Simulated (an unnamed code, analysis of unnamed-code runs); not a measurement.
**V_Al-H2 in AlAs (F-43m), charge −1**

Wanted: the geometry of V_Al-H2 at charge −1 in AlAs (F-43m), and the states that it brings. We take a cell of 54 host atoms with 1 Al taken out and 2 H put in.

Calculated with the unnamed code; plane-wave PAW DFT, PBE; relaxation and single points of a defect supercell at fixed charge in a uniform background.

### 1. The structure

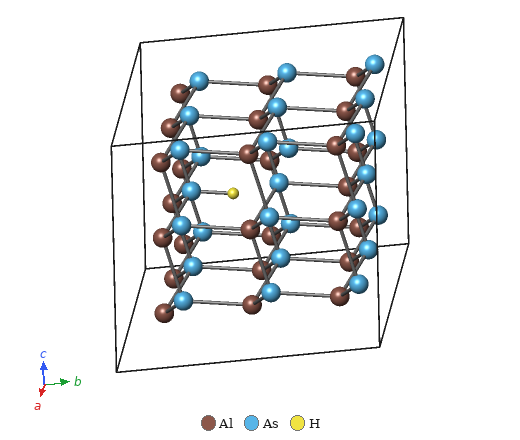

Start, viewed slightly off an axis; aluminium brown, arsenic blue, hydrogen yellow.

The cell holds 55 atoms: 26 Al, 27 As and 2 H. Its edges and angles: a = 12.150 Å, b = 12.150 Å, c = 12.150 Å, α = 60.0°, β = 60.0°, γ = 60.0°. It derives from AlAs (space group F-43m). Nearest the centre at fractional (0.333, 0.667, 0.667): H54 at 0.97 Å, H55 at 0.97 Å, As30 at 2.48 Å, As34 at 2.48 Å, As18 at 2.48 Å, As35 at 2.48 Å, Al23 at 4.05 Å, Al31 at 4.05 Å. The cell carries charge −1.

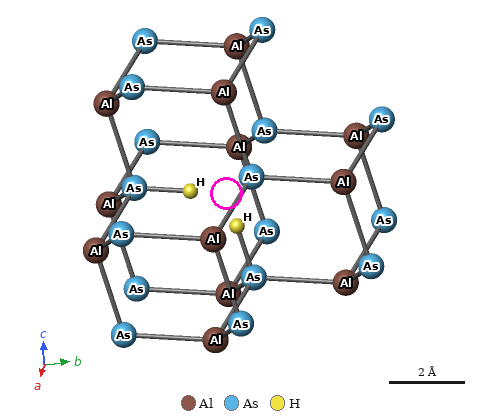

The atoms within 5 Å of the centre. A ring marks the centre wherever it is empty.

The host's dielectric constants go in as inputs: 9.51 for the electrons alone, 11.54 with the ions, computed on the host (DFPT, PBEsol, on the r2SCAN cell), and a cell off the functional's own equilibrium shifts the ionic part.

The cell's shortest repeat is 12.2 Å.

### 2. Relaxation, PBE

Random displacements of about 0.05 Å break the site symmetry at the start, so that the relaxation can reach a distorted minimum if there is one. Forces are taken at the zone centre alone. The cell holds 1 electron more than the neutral one, with a uniform background that keeps it neutral on the whole.

The input, qm1.relax_smeared/input.yaml:

```yaml
crystal:
  lattice:
    - [0.0, 8.59147359, 8.59147359]
    - [8.59147359, 0.0, 8.59147359]
    - [8.59147359, 8.59147359, 0.0]
  atoms:
    - { symbol: Al, position: [0.0, 0.0, 0.0] }
    - { symbol: As, position: [0.08333333, 0.08333333, 0.08333333] }
    - { symbol: Al, position: [0.0, 0.0, 0.33333333] }
    - { symbol: As, position: [0.08333333, 0.08333333, 0.41666667] }
    - { symbol: Al, position: [0.0, 0.0, 0.66666667] }
    - { symbol: As, position: [0.08333333, 0.08333333, 0.75] }
    - { symbol: Al, position: [0.0, 0.33333333, 0.0] }
    - { symbol: As, position: [0.08333333, 0.41666667, 0.08333333] }
    - { symbol: Al, position: [0.0, 0.33333333, 0.33333333] }
    - { symbol: As, position: [0.08333333, 0.41666667, 0.41666667] }
    - { symbol: Al, position: [0.0, 0.33333333, 0.66666667] }
    - { symbol: As, position: [0.08333333, 0.41666667, 0.75] }
    - { symbol: Al, position: [0.0, 0.66666667, 0.0] }
    - { symbol: As, position: [0.08333333, 0.75, 0.08333333] }
    - { symbol: Al, position: [0.0, 0.66666667, 0.33333333] }
    - { symbol: As, position: [0.08333333, 0.75, 0.41666667] }
    - { symbol: Al, position: [0.0, 0.66666667, 0.66666667] }
    - { symbol: As, position: [0.08333333, 0.75, 0.75] }
    - { symbol: Al, position: [0.33333333, 0.0, 0.0] }
    - { symbol: As, position: [0.41666667, 0.08333333, 0.08333333] }
    - { symbol: Al, position: [0.33333333, 0.0, 0.33333333] }
    - { symbol: As, position: [0.41666667, 0.08333333, 0.41666667] }
    - { symbol: Al, position: [0.33333333, 0.0, 0.66666667] }
    - { symbol: As, position: [0.41666667, 0.08333333, 0.75] }
    - { symbol: Al, position: [0.33333333, 0.33333333, 0.0] }
    - { symbol: As, position: [0.41666667, 0.41666667, 0.08333333] }
    - { symbol: Al, position: [0.33333333, 0.33333333, 0.33333333] }
    - { symbol: As, position: [0.41666667, 0.41666667, 0.41666667] }
    - { symbol: Al, position: [0.33333333, 0.33333333, 0.66666667] }
    - { symbol: As, position: [0.41666667, 0.41666667, 0.75] }
    - { symbol: Al, position: [0.33333333, 0.66666667, 0.0] }
    - { symbol: As, position: [0.41666667, 0.75, 0.08333333] }
    - { symbol: Al, position: [0.33333333, 0.66666667, 0.33333333] }
    - { symbol: As, position: [0.41666667, 0.75, 0.41666667] }
    - { symbol: As, position: [0.41666667, 0.75, 0.75] }
    - { symbol: Al, position: [0.66666667, 0.0, 0.0] }
    - { symbol: As, position: [0.75, 0.08333333, 0.08333333] }
    - { symbol: Al, position: [0.66666667, 0.0, 0.33333333] }
    - { symbol: As, position: [0.75, 0.08333333, 0.41666667] }
    - { symbol: Al, position: [0.66666667, 0.0, 0.66666667] }
    - { symbol: As, position: [0.75, 0.08333333, 0.75] }
    - { symbol: Al, position: [0.66666667, 0.33333333, 0.0] }
    - { symbol: As, position: [0.75, 0.41666667, 0.08333333] }
    - { symbol: Al, position: [0.66666667, 0.33333333, 0.33333333] }
    - { symbol: As, position: [0.75, 0.41666667, 0.41666667] }
    - { symbol: Al, position: [0.66666667, 0.33333333, 0.66666667] }
    - { symbol: As, position: [0.75, 0.41666667, 0.75] }
    - { symbol: Al, position: [0.66666667, 0.66666667, 0.0] }
    - { symbol: As, position: [0.75, 0.75, 0.08333333] }
    - { symbol: Al, position: [0.66666667, 0.66666667, 0.33333333] }
    - { symbol: As, position: [0.75, 0.75, 0.41666667] }
    - { symbol: Al, position: [0.66666667, 0.66666667, 0.66666667] }
    - { symbol: As, position: [0.75, 0.75, 0.75] }
    - { symbol: H, position: [0.365806, 0.699139, 0.569249] }
    - { symbol: H, position: [0.365806, 0.569249, 0.699139] }
  host:
    repeats: [3, 3, 3]
    atoms:
      - { symbol: Al, position: [0.0, 0.0, 0.0] }
      - { symbol: As, position: [0.25, 0.25, 0.25] }
total_charge: -1
basis:
  ecutwfc: 420
  xc_grid: 2
hamiltonian:
  xc: pbe
  pseudopotentials: { kind: paw, paw: { folder: soft_1 } }
kpoints:
  mp_grid: { grid: [1, 1, 1] }
scf:
  occupations: { method: fermi_dirac, width: 0.01 }
  max_iter: 100
output:
  forces: true
  charged_corrections:
    epsilon: 9.51
    static_epsilon: 11.54
    defect_position: [0.333333, 0.666667, 0.666667]
relax:
  f_tol: 0.01
  max_steps: 80
  random_displacement: { amplitude: 0.05, seed: 2476 }
checkpoint:
  write: "../qm1.relax_smeared.run"
  compress: false
  write_wavefunctions: true
  write_every: 100000
```

Started as:

```
$ dft run input.yaml --threads 4 --pin off --max-ram 7536MiB --backend cpu --events-out ev --progress --plain --runs-dir out
```

Numbers of over 12 decimals in the logs are rounded to 6 here.

The program printed:

```text
[... repeated set-up lines and file paths are left out, and long positions are rounded to six places ...]
Engine: dft, aarch64-unknown-linux-gnu
Pseudopotentials: kind: paw
Pseudopotential: Al, paw, valence charge 3, recommended cutoff 420 eV (normal), soft_1/Al.paw
Pseudopotential: As, paw, valence charge 15, recommended cutoff 420 eV (normal), soft_1/As.paw
Pseudopotential: H, paw, valence charge 1, recommended cutoff 420 eV (normal), soft_1/H.paw
Functional definition: PBE
  parameter kappa = 0.804
  parameter beta = 0.066725
  exchange = pbe_x(kappa = kappa, mu = beta*pi^2/3)
  correlation = pbe_c(beta = beta)
Crystal: 55 atoms, lattice volume = 1268.332 Å³
Basis set: ecut = 420 eV, 24933 PW (Γ), exchange–correlation on 180×180×180 points (8 copies of the dense FFT grid, shifted against one another)
Bands: 298, of which v1, the nominal top of the filled ones, is band 243 counted from 1 (242 counted from 0)
Symmetry: 1 space group operations
k-points: 1
Non-local potential: Al, projectors of the file, l = 0: 2, l = 1: 2, l = 2: 1
Non-local potential: As, projectors of the file, l = 0: 2, l = 1: 2, l = 2: 3, l = 3: 1
Non-local potential: H, projectors of the file, l = 0: 2, l = 1: 1
PAW form: soft (Blöchl's): semilocal exchange-correlation on the pseudo side does not see the compensation charge
PAW one-centre angular grid: Al, 110 points (default); XC on 64 Gauss nodes
PAW one-centre angular grid: As, 590 points (default); XC on 64 Gauss nodes
PAW one-centre angular grid: H, 110 points (default); XC on 64 Gauss nodes
Initial density: superposition of atomic densities (chi_scale 0.1, normalization cell, long waves kept (reshape's long-wave potential 0.08 eV rms))
Initial wavefunctions: pseudopotential atomic-orbital guess
Functional: x = pbe(κ = 0.804, μ = 0.219515), c = pbe(β = 0.066725)
SCF iter   1: F=—  HF=-145132.279495 eV  |F-HF|=—  |Δ(HF+E_count)|=         —  Δρ=3.93e-2  dr2=2.21e1  ethr=3.10e-3  ⟨swp⟩=6.0  Hψ=1088  notcnv=0  defer=15
preconditioner: auto → Resta (q_TF=auto, 2.325 Å⁻¹)  ε∞=4.5  [insulator: Δε(μ)=1.140 eV  Ē_g=8.187 eV  σ=0.010 eV  W_gap=1.00  n_scr=282 (ndim 8)  ℏωp=15.3 eV  f_vac=0.000  D(μ)=0.00/eV (n_scr^D=0)  ε∞_Penn≈4.5]
SCF iter   2: F=—  HF=-145129.372424 eV  |F-HF|=—  |Δ(HF+E_count)|=    2.91e0  Δρ=2.35e-2  dr2=7.67e0  ethr=3.10e-3  ⟨swp⟩=2.0  Hψ=351  notcnv=0  defer=45
SCF iter   3: F=—  HF=-145128.158426 eV  |F-HF|=—  |Δ(HF+E_count)|=    1.21e0  Δρ=3.16e-3  dr2=1.72e-1  ethr=1.58e-3  ⟨swp⟩=3.0  Hψ=341  notcnv=0  defer=48
SCF iter   4: F=—  HF=-145128.126941 eV  |F-HF|=—  |Δ(HF+E_count)|=   3.15e-2  Δρ=1.76e-3  dr2=4.67e-2  ethr=3.55e-5  ⟨swp⟩=3.0  Hψ=586  notcnv=0  defer=48
SCF iter   5: F=—  HF=-145128.172063 eV  |F-HF|=—  |Δ(HF+E_count)|=   4.51e-2  Δρ=5.60e-4  dr2=6.22e-3  ethr=9.61e-6  ⟨swp⟩=5.0  Hψ=498  notcnv=0  defer=48
SCF iter   6: F=—  HF=-145128.182916 eV  |F-HF|=—  |Δ(HF+E_count)|=   1.09e-2  Δρ=1.16e-4  dr2=2.73e-4  ethr=1.28e-6  ⟨swp⟩=3.0  Hψ=379  notcnv=0  defer=48
SCF iter   7: F=—  HF=-145128.183665 eV  |F-HF|=—  |Δ(HF+E_count)|=   7.48e-4  Δρ=3.63e-5  dr2=2.46e-5  ethr=5.61e-8  ⟨swp⟩=2.0  Hψ=548  notcnv=0  defer=48
SCF iter   8: F=-145128.183669 eV  HF=-145128.183667 eV  |F-HF|=2.34e-6  |Δ(HF+E_count)|=   2.31e-6  Δρ=1.25e-5  dr2=2.18e-6  ethr=5.14e-10  ⟨swp⟩=3.0  Hψ=1157  notcnv=0
SCF 1 converged in 8 iterations: F = -145128.183669 eV  dr2 = 2.18e-6
  greatest PAW one-centre occupation: 0.999 electrons in one spin orbital (limit 2), on the As atom at site 33 (counted from 0), in its partial waves of l = 2
relax step   1: F+E_penalty+E_count = -145128.18366934 eV  Δ(F+E_penalty+E_count) = +0.000e0 eV  max|allowed force component| = 1.248e0 eV/Å  Δτ_max = 0.0000 Å  (8 SCF iters, dr2 threshold 2.50e-6 eV, accepted)
[... the SCF cycles and remarks between the steps are left out from here to the last step ...]
relax step   2: F+E_penalty+E_count = -145129.30681878 eV  Δ(F+E_penalty+E_count) = -1.123e0 eV  max|allowed force component| = 2.316e-1 eV/Å  Δτ_max = 0.1975 Å  (5 SCF iters, dr2 threshold 9.73e-5 eV, accepted)
relax step   3: F+E_penalty+E_count = -145129.41562405 eV  Δ(F+E_penalty+E_count) = -1.088e-1 eV  max|allowed force component| = 1.521e-1 eV/Å  Δτ_max = 0.1170 Å  (6 SCF iters, dr2 threshold 3.35e-6 eV, accepted)
relax step   4: F+E_penalty+E_count = -145129.43054297 eV  Δ(F+E_penalty+E_count) = -1.492e-2 eV  max|allowed force component| = 1.312e-1 eV/Å  Δτ_max = 0.0640 Å  (6 SCF iters, dr2 threshold 1.45e-6 eV, accepted)
relax step   5: F+E_penalty+E_count = -145129.43982558 eV  Δ(F+E_penalty+E_count) = -9.283e-3 eV  max|allowed force component| = 2.944e-2 eV/Å  Δτ_max = 0.0234 Å  (4 SCF iters, dr2 threshold 7.43e-6 eV, accepted)
SCF iter   1: F=—  HF=-145129.440305 eV  |F-HF|=—  |Δ(HF+E_count)|=         —  Δρ=2.76e-4  dr2=7.08e-4  ethr=1.49e-6  ⟨swp⟩=6.0  Hψ=699  notcnv=0  defer=48
SCF iter   2: F=—  HF=-145129.440248 eV  |F-HF|=—  |Δ(HF+E_count)|=   5.66e-5  Δρ=1.56e-4  dr2=2.33e-4  ethr=1.46e-7  ⟨swp⟩=1.0  Hψ=343  notcnv=0  defer=48
SCF iter   3: F=—  HF=-145129.440220 eV  |F-HF|=—  |Δ(HF+E_count)|=   2.78e-5  Δρ=1.56e-5  dr2=3.03e-6  ethr=4.79e-8  ⟨swp⟩=2.0  Hψ=357  notcnv=0  defer=48
SCF iter   4: F=—  HF=-145129.440448 eV  |F-HF|=—  |Δ(HF+E_count)|=   2.27e-4  Δρ=6.34e-6  dr2=5.80e-7  ethr=6.24e-10  ⟨swp⟩=2.0  Hψ=493  notcnv=0  defer=48
SCF iter   5: F=-145129.440448 eV  HF=-145129.440448 eV  |F-HF|=6.85e-8  |Δ(HF+E_count)|=   1.49e-8  Δρ=2.26e-6  dr2=8.84e-8  ethr=2.06e-11  ⟨swp⟩=3.0  Hψ=1039  notcnv=0
SCF 6 converged in 5 iterations: F = -145129.440448 eV  dr2 = 8.84e-8
relax step   6: F+E_penalty+E_count = -145129.44044794 eV  Δ(F+E_penalty+E_count) = -6.224e-4 eV  max|allowed force component| = 9.211e-3 eV/Å  Δτ_max = 0.0123 Å  (5 SCF iters, accepted)
NSCF: frozen V_eff on 1 k-points
the band table was solved once a step of the walk had ended and its energy, with any forces and stress, was formed, with the checks that follow a solve (1125 applications of the Hamiltonian). They found nothing against the state; [...]
SCF converged after 5 iterations
Free energy (F): -145129.440448 eV
Harris-Foulkes:  -145129.440448 eV  (|F-HF|=6.85e-8)
Internal energy: -145129.440448 eV  (E = F + TS)
E sigma→0 (E₀):  -145129.440448 eV
Fermi energy:    6.865459 eV
--- Per-component energies (eV) ---
  E_band       = -7448.942383
  E_kinetic    = 3288.195806
  E_local      = -65251.453594  (includes V_loc(G=0)·N_el)
  E_nonlocal   = -10359.763085
  E_hartree    = 35396.670786
  E_xc         = -2908.398066
  E_vxc        = -2785.529635  (∫ρ·V_xc dr)
  E_paw        = -66574.749462  (= ΣΔE_a)
  E_vpaw       = -3133.732331  (= ΣTr[D̂ρ^β])
  E_aug_tail   = -0.002096  (compensation charges beyond the density's cutoff)
  E_ewald      = -38719.940737
  E_smearing   = -0.000000  (= −TS)
  E_closure    = -0.000000  (closes the sum)
  E_deformation_potential = -12.096925  (in the stress; not in F)
  Σ components = -145129.440448   (vs F -145129.440448, Δ=0.00e0)
--- Forces (eV/Å), atoms counted from 1 ---
  atom   1  Al    -0.00302886    -0.00062655    -0.00007565
  atom   2  As     0.00071563     0.00001070    -0.00004752
  [... 15 atoms left out ...]
  atom  18  As    -0.00182870    -0.00092257     0.00161752
  [... 4 atoms left out ...]
  atom  23  Al     0.00047863    -0.00069380    -0.00052939
  [... 1 atom left out ...]
  atom  25  Al     0.00260982     0.00205197    -0.00157240
  [... 4 atoms left out ...]
  atom  30  As     0.00296640    -0.00859596     0.00921057
  atom  31  Al     0.00186751     0.00017597    -0.00077292
  [... 2 atoms left out ...]
  atom  34  As     0.00229321     0.00853610    -0.00629044
  atom  35  As    -0.00049312     0.00039381    -0.00190753
  [... 16 atoms left out ...]
  atom  52  Al    -0.00100799     0.00181897     0.00097775
  [... 1 atom left out ...]
  atom  54  H     -0.00472970    -0.00884617     0.00882079
  atom  55  H     -0.00329301     0.00672903    -0.00645224
  max |Σ_I F_I| component: 3.35e-5 eV/Å
--- Charged-cell corrections in eV (Makov–Payne, q = -1.000 e, ε = 11.540) ---
  F (periodic)     = -145129.440448  (uncorrected; the corrections below are reported, never added to it)
  E_corr1          = +0.166473  (monopole, q²α_M/2εL)
  F Makov-Payne    = -145129.273975  (F + E_corr1; no measured alignment; for a localised charge, not one spread in a band: unchecked)
  no potential alignment in this run, which stands beside a crystal: run the host's input off dft write-host-input, and read the two finished runs by dft place-levels (neither reads a slab, a wire or a sheet, whose cell leaves a vacuum)
--- Band table (eV) ---
  k-point 0: bands = ["-28.9945", "-28.9942", "-28.9469", "-28.9469", [... 290 left out ...] "11.0117", "11.7418", "11.7935", "11.8453"]
--- Relaxed structure (6 steps of the walk, 6 accepted, 0 SCFs on fresh bases) ---
  F+E_penalty+E_count = -145129.44044794 eV   max|allowed force component| = 9.211e-3 eV/Å
  atoms:
    - { symbol: Al, position: [-0.000255, -0.000167, -2.8460018809678677e-5] }
    - { symbol: As, position: [0.080698, 0.084923, 0.085054] }
    [... 15 atoms left out ...]
    - { symbol: As, position: [0.098205, 0.744009, 0.744201] }
    [... 4 atoms left out ...]
    - { symbol: Al, position: [0.335390, -0.012299, 0.674297] }
    [... 1 atom left out ...]
    - { symbol: Al, position: [0.329161, 0.332113, 0.008826] }
    [... 4 atoms left out ...]
    - { symbol: As, position: [0.425163, 0.387615, 0.761339] }
    - { symbol: Al, position: [0.335399, 0.674230, -0.012274] }
    [... 2 atoms left out ...]
    - { symbol: As, position: [0.425089, 0.761202, 0.387837] }
    - { symbol: As, position: [0.412890, 0.744085, 0.744091] }
    [... 16 atoms left out ...]
    - { symbol: Al, position: [0.655023, 0.673490, 0.673571] }
    [... 1 atom left out ...]
    - { symbol: H, position: [0.372917, 0.713721, 0.539641] }
    - { symbol: H, position: [0.373012, 0.539406, 0.713841] }
```

The job ended after 89 s (4 threads of Arm Neoverse N1, shared host; peak memory 1.6 GiB).

Step by step:

```csv
step,energy less that of the first step (eV),largest force component (eV/Å)
1,0.0000,1.2477
2,-1.1231,0.2316
3,-1.2320,0.1521
4,-1.2469,0.1312
5,-1.2562,0.0294
6,-1.2568,0.0092
```

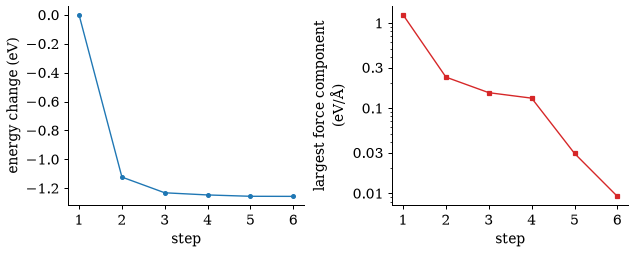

Energy and largest force along the relaxation.

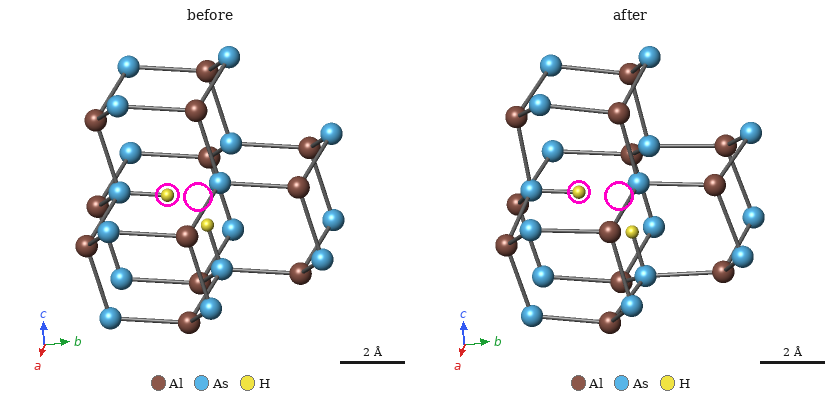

Before and after: the atoms that start within 5 Å of the centre. H55, which moves most, is ringed if it is among them. A ring with no atom in it marks the empty centre.

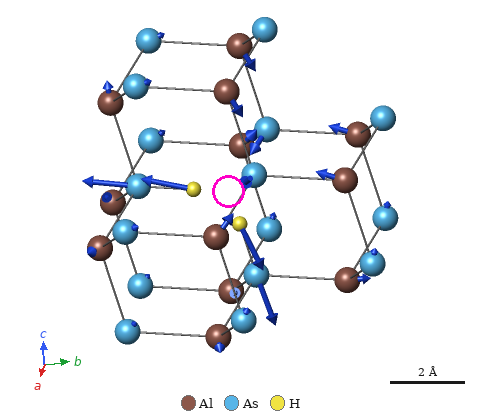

Displacements in the relaxation from the typed sites near the centre, exaggerated, the mean shift taken out; the longest in the cell stands for 0.30 Å. A ring marks the centre wherever it is empty.

The atoms that moved most (Å, from the sites as typed, ahead of the random displacement, the mean shift of all atoms taken out):

```csv
atom,dx,dy,dz,length
H55,-0.137,0.191,-0.191,0.303
H54,-0.136,-0.191,0.190,0.301
As30,-0.159,0.173,-0.173,0.292
As34,-0.158,-0.173,0.172,0.291
As35,-0.108,-0.081,-0.080,0.157
As18,-0.108,0.081,0.080,0.157
Al31,-0.047,-0.085,0.086,0.130
Al5,-0.047,0.085,-0.086,0.130
```

The largest force component ends at 0.0092 eV/Å, within the tolerance of 0.01 eV/Å. The energy fell by 1.26 eV, counted from the randomly displaced start.

The atoms nearest to the centre after the run:

```csv
atom,distance (Å)
H54,1.261
H55,1.264
As35,2.325
As18,2.333
As34,2.766
As30,2.768
Al31,3.960
Al23,3.960
Al5,3.964
Al13,3.966
Al52,3.994
Al17,4.002
```

Neighbours of the added atoms: H54: As34 1.51, H55 2.12, As18 2.97 Å; H55: As30 1.51, H54 2.12, As18 2.97 Å.

(Part 1 of 2 ends here.)

[Logs are printed without paths, hosts, clocks, repeated set-up lines and the standing remarks that a program may print on its own settings, such as how far it seeks lower states.]

[Hosts, paths, dates, database ids (printed as entryN), source tags and the programs' standing remarks are cut or masked in the printed files.]

[A defect's name tells the site on which it was built; relaxed atoms can leave that site.]

[For some hosts the program warned that the k-mesh of the response run may be too coarse for force constants and the static dielectric constant; such warnings are not shown here.]
